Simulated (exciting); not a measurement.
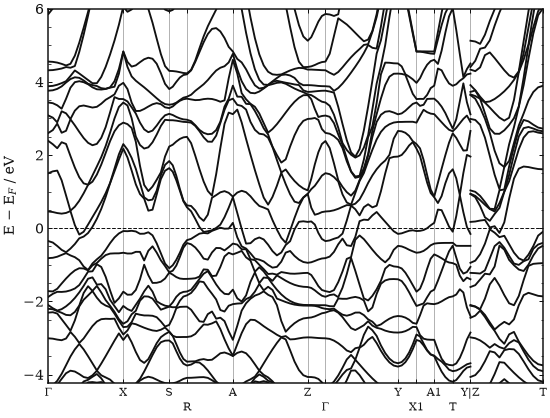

Band structure. Energies are counted from the Fermi level.

This input was run:

```xml
<input>
  <title>Nb3Pd</title>
  <structure speciespath="./" tshift="false">
    <crystal scale="5.1606217806">
      <basevect>0.613491643116 -0.789701211743 0.000000000000</basevect>
      <basevect>0.613491643116 0.789701211743 0.000000000000</basevect>
      <basevect>0.000000000000 0.000000000000 3.232620790568</basevect>
    </crystal>
    <species speciesfile="Pd.xml" rmt="2.3">
      <atom coord="0.000000000000 0.000000000000 0.000000000000"/>
    </species>
    <species speciesfile="Nb.xml" rmt="2.3">
      <atom coord="0.500000000000 0.500000000000 0.239794300000"/>
      <atom coord="0.000000000000 0.000000000000 0.500000000000"/>
      <atom coord="0.500000000000 0.500000000000 0.760205700000"/>
    </species>
  </structure>
  <groundstate do="fromscratch" ngridk="8 8 3" rgkmax="8" gmaxvr="14" lmaxapw="10" lmaxmat="10" lmaxvr="8" xctype="LDA_PZ" stype="Fermi Dirac" swidth="0.00499791" nempty="30" ValenceRelativity="iora*" epsengy="1e-05" epspot="1e-05" maxscl="60" outputlevel="normal"/>
  <properties>
    <bandstructure>
      <plot1d>
        <path steps="120">
          <point coord="0 0 0" label="G"/>
          <point coord="0.4008800093 0.4008800093 0" label="X"/>
          <point coord="0 0.5 0" label="S"/>
          <point coord="0 0.5 0.5" label="R"/>
          <point coord="0.4008800093 0.4008800093 0.5" label="A"/>
          <point coord="0 0 0.5" label="Z"/>
          <point coord="0 0 0" label="G"/>
          <point coord="-0.5 0.5 0" label="Y"/>
          <point coord="-0.4008800093 0.5991199907 0" label="X1"/>
          <point coord="-0.4008800093 0.5991199907 0.5" label="A1"/>
          <point coord="-0.5 0.5 0.5" label="T"/>
          <point coord="-0.5 0.5 0" label="Y" breakafter="true"/>
          <point coord="0 0 0.5" label="Z"/>
          <point coord="-0.5 0.5 0.5" label="T"/>
        </path>
      </plot1d>
    </bandstructure>
  </properties>
</input>
```

System: Nb₃Pd, space group Cmmm (No. 65), 4 atoms in the primitive cell, volume scaled by a factor 0.92.

Computed with exciting: LDA, all-electron LAPW+lo, shipped species files, valence relativity iora*, no spin polarisation, no spin-orbit coupling, 8×8×3 k mesh, Fermi-Dirac smearing of 0.14 eV.

Metal, semiconductor or insulator?

A metal: bands cross the Fermi level along this path.

Which levels at T lie nearest to the Fermi level?

At T the nearest levels lie 0.10 eV below and 1.61 eV above the Fermi level.

The k mesh is thin for a metal, so its Fermi level is uncertain. The cell comes from a database of computed structures, and whether it is the stable form of this composition wasn't checked. Bands are joined in order of energy, so crossings between the computed points show as kinks or gaps. In reduced coordinates of the cell that was run, X is (0.401, 0.401, 0), S is (0, 0.5, 0), R is (0, 0.5, 0.5), A is (0.401, 0.401, 0.5), Z is (0, 0, 0.5), Y is (−0.5, 0.5, 0), X1 is (−0.401, 0.599, 0), A1 is (−0.401, 0.599, 0.5) and T is (−0.5, 0.5, 0.5).

Time and hardware: the LDA-PZ band structure behind this (4 atoms in its input) took 5.5 min of wall time on one thread of Arm Neoverse V1. Launch command: `OMP_NUM_THREADS=1 exciting_smp`. The host was shared with other jobs.
